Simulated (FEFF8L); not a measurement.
# CeMo₂Si₂C: extended fine structure at the Mo K edge

CeMo₂Si₂C in the tetragonal space group P4/mmm, with a = 4.218 Å and c = 5.363 Å. The EXAFS of the Mo atoms was computed with FEFF from the structure: scattering paths within 5 Å, amplitude factor 1. Left: the oscillations, weighted by k². Right: the size of their Fourier transform over k from 3 to 14.5 1/Å. Ticks at the foot mark the neighbours' distances.

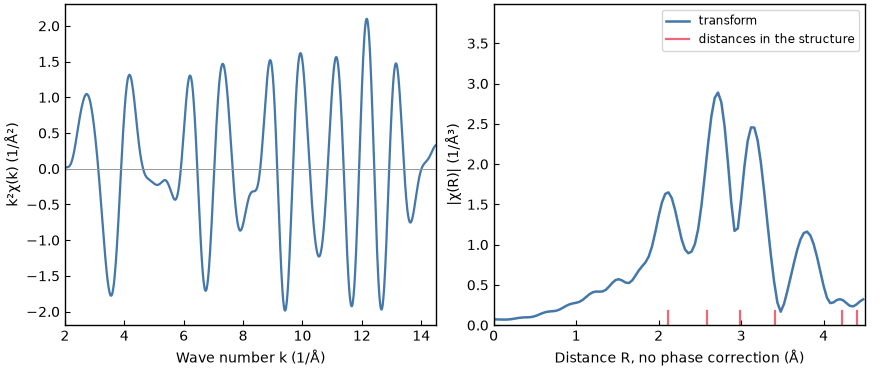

The nearest neighbours are two C at 2.11 Å, four Si at 2.59 Å, four Mo at 2.98 Å and four Ce at 3.41 Å. The transform's peaks needn't stand at these distances: no phase correction is made, shells interfere, scattering over several neighbours adds peaks of its own, and a heavy neighbour alone can give two peaks. The highest peak lies at 2.71 Å. Thermal motion is put in for 20 K by a Debye model, whose Debye temperature of 320 K is assumed. One Debye temperature serves for all pairs, so stiff bonds are damped too much and soft ones too little. The cell comes from a calculation, not from diffraction.

The run (FEFF8L, EXAFS paths, CeSi2Mo2C, core hole full) took 15 s on 1 thread of Intel Xeon 6975P-C (Granite Rapids), shared host.
